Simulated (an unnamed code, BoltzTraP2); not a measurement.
**Band extrema and thermoelectric coefficients of VO2F**

Wanted: the gap, valleys, effective masses and constant-relaxation-time transport of VO2F.

Method: DFT PBEsol, scalar-relativistic, plane waves, PAW, in the unnamed code.

## (1) Starting point

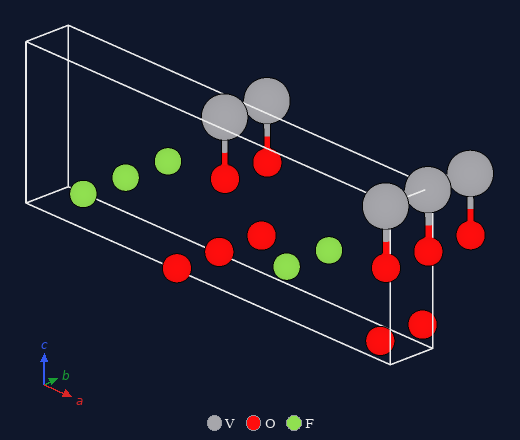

The starting structure, seen slightly off an axis (vanadium grey, oxygen red, fluorine green). 1×2×1 cells are drawn. This picture shows the conventional cell, with its axes. Bonds to atoms that aren't drawn are left out. Some periodic images of atoms are drawn too.

## (2) A first look on a coarse mesh

A cheap first run: it tells metal from semiconductor and sets the mesh and the occupations of what follows.

Contents of input.yaml:

```yaml
crystal:
  lattice:
    - [5.383408, -1.594244, 0.0]
    - [5.383408, 1.594244, 0.0]
    - [-1.476561, 0.0, 3.975826]
  atoms:
    - { symbol: V, position: [0.013001, 0.013001, 0.030661] }
    - { symbol: O, position: [0.011883, 0.011883, 0.411973] }
    - { symbol: O, position: [0.585716, 0.585716, 0.98895] }
    - { symbol: F, position: [0.842663, 0.842663, 0.786225] }
kpoints:
  mp_grid: { grid: [6, 6, 4] }
hamiltonian:
  xc: pbesol
scf:
  occupations: { method: gaussian, width: 0.1 }
output:
  forces: true
  stress: true
  eigenvalues: true
```

On the command line:

```
$ dft run input.yaml --threads 2 --pin off --max-ram 5120MiB --backend cpu --events-out ev --progress --plain --runs-dir out
```

Numbers of over 12 decimals in the logs are rounded to 6 here.

The program printed:

```text
Engine: dft, x86_64-unknown-linux-gnu
Pseudopotentials: kind: paw
Pseudopotential: V, paw, valence charge 13, recommended cutoff 420 eV (normal), V.paw
Pseudopotential: O, paw, valence charge 6, recommended cutoff 420 eV (normal), O.paw
Pseudopotential: F, paw, valence charge 7, recommended cutoff 420 eV (normal), F.paw
Functional definition: PBEsol
  exchange = pbesol_x
  correlation = pbesol_c
Crystal: 4 atoms, lattice volume = 68.245 Å³
Basis set: ecut = 420 eV, 1331 PW (Γ), exchange–correlation on 80×80×60 points (8 copies of the dense FFT grid, shifted against one another)
Bands: 20, of which v1, the nominal top of the filled ones, is band 16 counted from 1 (15 counted from 0)
Symmetry: 2 space group operations
Space group: Cm (ITA 8), of the structure as read, at distance tolerance 4.1e-5 Å
k-points: 47 of 144 (time reversal used)
Non-local potential: V, projectors of the file, l = 0: 3, l = 1: 2, l = 2: 3, l = 3: 1
Non-local potential: O, projectors of the file, l = 0: 2, l = 1: 2, l = 2: 1
Non-local potential: F, projectors of the file, l = 0: 2, l = 1: 2, l = 2: 1
PAW form: soft (Blöchl's): semilocal exchange-correlation on the pseudo side does not see the compensation charge
PAW frozen core: V, regenerated for the run's functional, and the local potential with it (the file was generated under x = pbe(κ = 0.804, μ = 0.219515), c = pbe(β = 0.066725))
PAW frozen core: O, regenerated for the run's functional, and the local potential with it (the file was generated under x = pbe(κ = 0.804, μ = 0.219515), c = pbe(β = 0.066725))
PAW frozen core: F, regenerated for the run's functional, and the local potential with it (the file was generated under x = pbe(κ = 0.804, μ = 0.219515), c = pbe(β = 0.066725))
PAW one-centre angular grid: V, 590 points (default); XC on 64 Gauss nodes
PAW one-centre angular grid: O, 110 points (default); XC on 64 Gauss nodes
PAW one-centre angular grid: F, 110 points (default); XC on 64 Gauss nodes
Initial density: superposition of atomic densities (neutral atoms: chi_scale 0, normalization atom), corrected by the library's trained network
Initial wavefunctions: pseudopotential atomic-orbital guess
Functional: x = pbesol(κ = 0.804, μ = 0.123457), c = pbesol(β = 0.046)
SCF iter   1: F=—  HF=-4809.068425 eV  |F-HF|=—  |Δ(HF+E_count)|=         —  Δρ=1.53e-2  dr2=1.39e-1  ethr=1.77e-3  ⟨swp⟩=5.5  Hψ=4066  notcnv=0
preconditioner: auto → none  [insulator: Δε(μ)=2.241 eV  Ē_g=9.943 eV  σ=0.100 eV  W_gap=1.00  n_scr=12 (ndim 8)  ℏωp=22.0 eV  f_vac=0.309  D(μ)=0.00/eV (n_scr^D=0)  ε∞_Penn≈5.9]
SCF iter   2: F=—  HF=-4809.154187 eV  |F-HF|=—  |Δ(HF+E_count)|=   8.58e-2  Δρ=3.41e-2  dr2=9.04e-1  ethr=4.34e-4  ⟨swp⟩=2.1  Hψ=2000  notcnv=0  recentre
SCF iter   3: F=—  HF=-4809.049824 eV  |F-HF|=—  |Δ(HF+E_count)|=   1.04e-1  Δρ=7.18e-3  dr2=3.01e-2  ethr=4.34e-4  ⟨swp⟩=2.0  Hψ=1645  notcnv=0
SCF iter   4: F=—  HF=-4809.045327 eV  |F-HF|=—  |Δ(HF+E_count)|=   4.50e-3  Δρ=1.61e-3  dr2=1.46e-3  ethr=9.42e-5  ⟨swp⟩=2.2  Hψ=1615  notcnv=0
SCF iter   5: F=—  HF=-4809.045206 eV  |F-HF|=—  |Δ(HF+E_count)|=   1.21e-4  Δρ=8.07e-4  dr2=1.63e-4  ethr=4.57e-6  ⟨swp⟩=2.1  Hψ=1268  notcnv=0
SCF iter   6: F=—  HF=-4809.045305 eV  |F-HF|=—  |Δ(HF+E_count)|=   9.85e-5  Δρ=2.11e-4  dr2=1.59e-5  ethr=5.09e-7  ⟨swp⟩=2.1  Hψ=1417  notcnv=0
SCF iter   7: F=—  HF=-4809.045323 eV  |F-HF|=—  |Δ(HF+E_count)|=   1.84e-5  Δρ=1.30e-4  dr2=8.10e-6  ethr=4.97e-8  ⟨swp⟩=2.0  Hψ=1498  notcnv=0
SCF iter   8: F=—  HF=-4809.045323 eV  |F-HF|=—  |Δ(HF+E_count)|=   1.15e-7  Δρ=4.79e-5  dr2=5.09e-7  ethr=2.53e-8  ⟨swp⟩=2.1  Hψ=1326  notcnv=0
SCF iter   9: F=-4809.045324 eV  HF=-4809.045324 eV  |F-HF|=1.16e-8  |Δ(HF+E_count)|=   6.42e-7  Δρ=7.82e-6  dr2=2.34e-8  ethr=3.13e-10  ⟨swp⟩=5.1  Hψ=3929  notcnv=0
SCF 1 converged in 9 iterations: F = -4809.045324 eV  dr2 = 2.34e-8
  greatest PAW one-centre occupation: 1.000 electrons in one spin orbital (limit 2), on the V atom at site 0 (counted from 0), in its partial waves of l = 0
SCF converged after 9 iterations
Free energy (F): -4809.045324 eV
Harris-Foulkes:  -4809.045324 eV  (|F-HF|=1.16e-8)
Internal energy: -4809.045324 eV  (E = F + TS)
E sigma→0 (E₀):  -4809.045324 eV
Fermi energy:    1.650513 eV
--- Per-component energies (eV) ---
  E_band       = -489.271262
  E_kinetic    = 882.795919
  E_local      = -3845.683785  (includes V_loc(G=0)·N_el)
  E_nonlocal   = 120.566383
  E_hartree    = 1564.343860
  E_xc         = -349.943190
  E_vxc        = -447.854827  (∫ρ·V_xc dr)
  E_paw        = -1580.099653  (= ΣΔE_a)
  E_vpaw       = -327.792332  (= ΣTr[D̂ρ^β])
  E_aug_tail   = 0.006988  (compensation charges beyond the density's cutoff)
  E_ewald      = -1601.294543
  E_core_change = 0.262698  (= ΣΔE_core)
  E_smearing   = -0.000000  (= −TS)
  E_closure    = 0.000000  (closes the sum)
  Σ components = -4809.045324   (vs F -4809.045324, Δ=0.00e0)
--- Forces (eV/Å), atoms counted from 1 ---
  atom   1  V     -0.70224427    -0.00000000     0.80144759
  atom   2  O      0.59034156     0.00000000    -1.56851351
  atom   3  O     -0.83447923    -0.00000000     0.17403203
  atom   4  F      0.94642118    -0.00000000     0.59314252
  max |Σ_I F_I| component: 1.09e-4 eV/Å
--- Stress (GPa, compression-positive) ---
       -5.621816      -0.000000       0.531596
       -0.000000      -6.515254       0.000000
        0.531592       0.000000      -7.717279
  P = ⅓ Tr σ = -6.6181 GPa (-66.181 kbar)
--- Band table (eV; the first three rows and the last of 47) ---
  k-point 0: bands = [... 12 lower, -1.6160, -1.0898, -0.5732, -0.4738, 3.2342, 3.7751, 5.2732, 5.8487]
  k-point 1: bands = [... 12 lower, -1.8172, -0.8488, -0.5781, -0.0746, 3.4242, 3.8830, 5.3454, 5.9559]
  k-point 2: bands = [... 12 lower, -1.8561, -0.8354, -0.5835, 0.1658, 3.6175, 3.9907, 5.4184, 5.9180]
  k-point 46: bands = [... 12 lower, -1.8768, -0.8551, -0.5744, 0.1554, 3.6190, 4.0233, 5.2873, 5.9252]
```

Wall time 1.7 s (2 threads of Intel Xeon 6975P-C (Granite Rapids), shared host); peak memory 0.42 GiB; 3.3 s of CPU time.

A gap read on the k-mesh alone can miss the band edges.

Numbers from this step:

```
free energy                         : -4809.0453 eV
pressure                            : -6.618 GPa
energy per atom                     : -1202.2613 eV
volume per atom                     : 17.06 Å³
VBM k                               : 0.3333, -0.3333, -0.5
CBM k                               : 0.1667, -0.3333, 0
gap on the ground-state mesh        : 2.383 eV
direct gap on the ground-state mesh : 2.712 eV
```

Force by atom:

| atom | x (eV/Å) | y (eV/Å) | z (eV/Å) | size |
| --- | --- | --- | --- | --- |
| V1 | -0.70 | 0.00 | 0.80 | 1.07 |
| O2 | 0.59 | 0.00 | -1.57 | 1.68 |
| O3 | -0.83 | 0.00 | 0.17 | 0.85 |
| F4 | 0.95 | 0.00 | 0.59 | 1.12 |

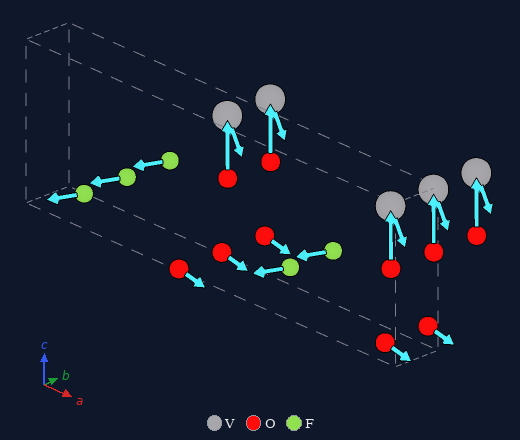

Force as arrows, the longest 1.68 eV/Å. Bonds to atoms that aren't drawn are left out. 1×2×1 conventional cells are drawn. Some periodic images of atoms are drawn too.

The cell starts stretched (-6.6 GPa), and the mesh shows a gap of 2.38 eV.

## (3) Rough relaxation

The start is far from rest, so a rough relaxation on the coarse mesh comes first.

input.yaml: that of step 2 with these lines changed.

```diff
@@ -11,3 +11,3 @@
 kpoints:
-  mp_grid: { grid: [6, 6, 4] }
+  mp_grid: { grid: [6, 6, 6] }
 hamiltonian:
@@ -20 +20,6 @@
   eigenvalues: true
+relax:
+  adjacent_minimum: "off"
+  f_tol: 0.05
+  max_steps: 80
+  cell: { stress_tol: 0.5 }
```

The program printed:

```text
[...]
Crystal: 4 atoms, lattice volume = 68.245 Å³
Basis set: ecut = 420 eV, 1331 PW (Γ), exchange–correlation on 80×80×60 points (8 copies of the dense FFT grid, shifted against one another)
Bands: 20, of which v1, the nominal top of the filled ones, is band 16 counted from 1 (15 counted from 0)
Symmetry: 2 space group operations
[...]
k-points: 68 of 216 (time reversal used)
[...]
SCF iter   1: F=—  HF=-4809.068987 eV  |F-HF|=—  |Δ(HF+E_count)|=         —  Δρ=1.53e-2  dr2=1.39e-1  ethr=1.77e-3  ⟨swp⟩=5.4  Hψ=5874  notcnv=0
[...]
SCF iter   9: F=-4809.045892 eV  HF=-4809.045892 eV  |F-HF|=1.02e-8  |Δ(HF+E_count)|=   6.47e-7  Δρ=7.73e-6  dr2=2.33e-8  ethr=3.13e-10  ⟨swp⟩=5.1  Hψ=5682  notcnv=0
SCF 1 converged in 9 iterations: F = -4809.045892 eV  dr2 = 2.33e-8
[...]
relax step   1: F+E_penalty+E_count = -4809.04589155 eV  Δ(F+E_penalty+E_count) = +0.000e0 eV  max|allowed force component| = 1.564e0 eV/Å  Δτ_max = 0.0000 Å  P = -6.623 GPa  Ω = 68.245 Å³  (9 SCF iters, dr2 threshold 1.00e-7 eV, accepted)
Crystal: 4 atoms, lattice volume = 66.912 Å³
Basis set: ecut = 420 eV, 1307 PW (Γ), exchange–correlation on 80×80×60 points (8 copies of the dense FFT grid, shifted against one another)
[...]
iter 1 solved again at ethr=8.30e-5 eV; its pass at ethr=3.10e-3 eV (dr2=2.66e-2 eV) is discarded
[...]
SCF iter   8: F=-4809.125360 eV  HF=-4809.125360 eV  |F-HF|=1.80e-7  |Δ(HF+E_count)|=   5.47e-7  Δρ=2.19e-5  dr2=2.38e-7  ethr=1.25e-9  ⟨swp⟩=3.0  Hψ=5531  notcnv=0
the search or the solves at the SCF's close seem to have found levels that the self-consistency loop had missed (the run counts 2). By its estimate they hold under 1e-12 electrons; where the run keeps them, the occupations were computed again with them
SCF 2 converged in 8 iterations: F = -4809.125360 eV  dr2 = 2.38e-7
relax step   2: F+E_penalty+E_count = -4809.12536006 eV  Δ(F+E_penalty+E_count) = -7.947e-2 eV  max|allowed force component| = 6.712e-1 eV/Å  Δτ_max = 0.0412 Å  P = -2.615 GPa  Ω = 66.912 Å³  energy of the carried Pulay correction = +4.865e-3 eV  (8 SCF iters, dr2 threshold 4.00e-7 eV, accepted)
Crystal: 4 atoms, lattice volume = 66.692 Å³
Basis set: ecut = 420 eV, 1293 PW (Γ), exchange–correlation on 80×80×60 points (8 copies of the dense FFT grid, shifted against one another)
[...]
SCF iter   8: F=-4809.139465 eV  HF=-4809.139465 eV  |F-HF|=1.32e-7  |Δ(HF+E_count)|=   2.30e-7  Δρ=1.96e-5  dr2=2.06e-7  ethr=1.25e-9  ⟨swp⟩=5.0  Hψ=5801  notcnv=0
SCF 3 converged in 8 iterations: F = -4809.139465 eV  dr2 = 2.06e-7
relax step   3: F+E_penalty+E_count = -4809.13946524 eV  Δ(F+E_penalty+E_count) = -1.411e-2 eV  max|allowed force component| = 7.063e-2 eV/Å  Δτ_max = 0.0260 Å  P = +0.506 GPa  Ω = 66.692 Å³  energy of the carried Pulay correction = +5.679e-3 eV  (8 SCF iters, dr2 threshold 4.00e-7 eV, accepted)
[...]
relax step   4: F+E_penalty+E_count = -4809.13957695 eV  Δ(F+E_penalty+E_count) = -1.117e-4 eV  max|allowed force component| = 1.996e-2 eV/Å  Δτ_max = 0.0277 Å  P = +0.083 GPa  Ω = 67.009 Å³  energy of the carried Pulay correction = +4.508e-3 eV  (8 SCF iters, dr2 threshold 4.00e-7 eV, accepted)
[...]
SCF iter   6: F=-4809.136395 eV  HF=-4809.136395 eV  |F-HF|=1.08e-8  |Δ(HF+E_count)|=   1.01e-7  Δρ=3.46e-6  dr2=2.28e-9  ethr=1.25e-11  ⟨swp⟩=3.0  Hψ=5219  notcnv=0
SCF 5 converged in 6 iterations: F = -4809.136395 eV  dr2 = 2.28e-9
relax step   5: F+E_penalty+E_count = -4809.13639486 eV  Δ(F+E_penalty+E_count) = +3.182e-3 eV  max|allowed force component| = 1.959e-2 eV/Å  Δτ_max = 0.0000 Å  P = -0.014 GPa  Ω = 67.009 Å³  stress off target by 1.99e-1 GPa  SCF on the basis re-selected at this cell (its energy is not comparable with the rows above)  (6 SCF iters)
basis re-selected at this cell: Δ(F+E_penalty+E_count) = +3.182e-3 eV, ΔP = -0.098 GPa vs the last step (what re-selecting the basis moved, of the pressure what is left beyond the Pulay correction that the steps carried, after the strain that the cell walked since its last selection, with what the two solves' SCF thresholds leave and, on support functions, any second-order correction that the steps lacked; it is no m [...]
SCF converged after 6 iterations
Free energy (F): -4809.136395 eV
[...]
Internal energy: -4809.136395 eV  (E = F + TS)
E sigma→0 (E₀):  -4809.136395 eV
Fermi energy:    1.885970 eV
[...]
--- Forces (eV/Å), atoms counted from 1 ---
  atom   1  V     -0.01154147    -0.00000000     0.01958759
  atom   2  O      0.00763477    -0.00000000    -0.00011743
  atom   3  O      0.01396577     0.00000000    -0.01363924
  atom   4  F     -0.01010696     0.00000000    -0.00583274
  max |Σ_I F_I| component: 4.79e-5 eV/Å
--- Stress (GPa, compression-positive) ---
        0.176062      -0.000000      -0.080682
       -0.000000      -0.134453       0.000000
       -0.080693       0.000000      -0.084823
  P = ⅓ Tr σ = -0.0144 GPa (-0.144 kbar)
--- Band table (eV; the first three rows and the last of 68) ---
  k-point 0: bands = [... 12 lower, -1.5396, -1.0050, -0.5008, -0.4194, 3.6446, 4.2364, 5.8350, 6.4144]
  k-point 1: bands = [... 12 lower, -1.7872, -0.8307, -0.4992, -0.1471, 3.7414, 4.2854, 5.8699, 6.5712]
  k-point 2: bands = [... 12 lower, -1.8364, -0.7366, -0.4968, 0.1752, 3.9377, 4.3804, 5.9583, 6.5478]
  k-point 67: bands = [... 12 lower, -1.8729, -0.7642, -0.4878, 0.2827, 4.0394, 4.4666, 5.8635, 6.5331]
--- Relaxed structure (4 steps of the walk, 4 accepted, 1 SCFs on fresh bases) ---
  F+E_penalty+E_count = -4809.13639486 eV   max|allowed force component| = 1.959e-2 eV/Å   (the final SCF, on the basis selected at the relaxed cell)
  cell:  # Å, volume = 67.0092 Å³
    - [5.462373, -1.564506, 0.00429987]
    - [5.462373, 1.564506, 0.00429987]
    - [-1.495044, 1.8805297074575606e-17, 3.919365]
  atoms:
    - { symbol: V, position: [0.012169, 0.012169, 0.032063] }
    - { symbol: O, position: [0.00990307, 0.00990307, 0.408046] }
    - { symbol: O, position: [0.583280, 0.583280, 0.995457] }
    - { symbol: F, position: [0.847911, 0.847911, 0.782243] }
```

Wall time 13 s (2 threads); peak memory 0.48 GiB.

The steps of the relaxation:

| step | energy less that of the first step (eV) | largest force component (eV/Å) | pressure (GPa) | volume (Å³) |
| --- | --- | --- | --- | --- |
| 1 | 0.0000 | 1.5639 | -6.62 | 68.24 |
| 2 | -0.0795 | 0.6712 | -2.61 | 66.91 |
| 3 | -0.0936 | 0.0706 | 0.51 | 66.69 |
| 4 | -0.0937 | 0.0200 | 0.08 | 67.01 |
| 5* | -0.0905 | 0.0196 | -0.01 | 67.01 |

Relaxation steps marked * repeat the geometry before them on a plane-wave basis chosen anew for their cell, so energy and pressure can jump there.

The run keeps the 2 symmetry operations that it works with, so distortions that break them were not tested.

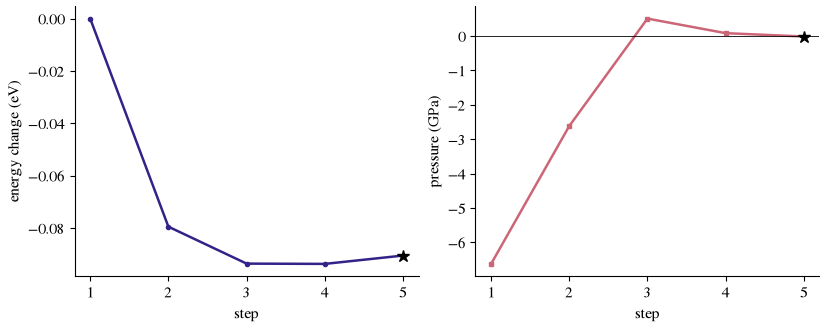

Energy and pressure along the relaxation. Stars mark steps on a basis chosen anew.

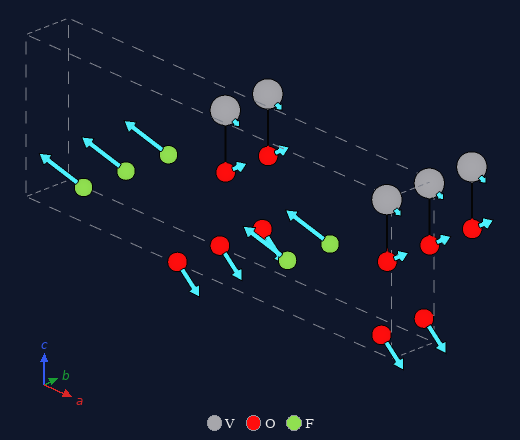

Displacements in the relaxation, exaggerated, measured against the changing cell; the longest in the cell stands for 0.07 Å. Bonds to atoms that aren't drawn are left out. 1×2×1 conventional cells are drawn. Some periodic images of atoms are drawn too.

| cell as run | before | after | change |
| --- | --- | --- | --- |
| a (Å) | 5.615 | 5.682 | +1.2 % |
| b (Å) | 5.615 | 5.682 | +1.2 % |
| c (Å) | 4.241 | 4.195 | -1.1 % |
| α (°) | 109.50 | 109.99 | +0.5 % |
| β (°) | 109.50 | 109.99 | +0.5 % |
| γ (°) | 32.99 | 31.97 | -3.1 % |
| volume (Å³/atom) | 17.06 | 16.75 | -1.8 % |

The atoms that moved most (Å, as changes of fractional coordinates times the final cell):

| atom | dx | dy | dz | length |
| --- | --- | --- | --- | --- |
| F4 | 0.063 | 0.000 | -0.016 | 0.065 |
| O3 | -0.036 | 0.000 | 0.025 | 0.044 |
| O2 | -0.016 | 0.000 | -0.015 | 0.022 |
| V1 | -0.011 | 0.000 | 0.005 | 0.012 |

The relaxed structure:

```xyz
4
Lattice="5.4624 -1.5645 0.0043 5.4624 1.5645 0.0043 -1.4950 0.0000 3.9194" Properties=species:S:1:pos:R:3 pbc="T T T"
V     0.0850    0.0000    0.1258
O    -0.5019    0.0000    1.5994
O     4.8839    0.0000    3.9066
F     8.0937    0.0000    3.0732
```

Numbers from this step:

* free energy: -4809.1364 eV
* pressure: -0.01440 GPa
* energy per atom: -1202.2841 eV
* volume per atom: 16.75 Å³
* CBM k: 0, -0.5, 0
* gap on the ground-state mesh: 2.627 eV
* direct gap on the ground-state mesh: 2.972 eV

The relaxation ends with a largest force component of 0.020 eV/Å and a pressure of -0.01 GPa.

[end of part 1 of 4]

[Launcher and loader lines and one remark on files are left out of these logs.]

[Logs are printed without paths, hosts, clocks, repeated set-up lines and the standing remarks that a program may print on its own settings, such as how far it seeks lower states.]

[Hosts, paths, dates, database ids (printed as entryN), source tags and the programs' standing remarks are cut or masked in the printed files.]
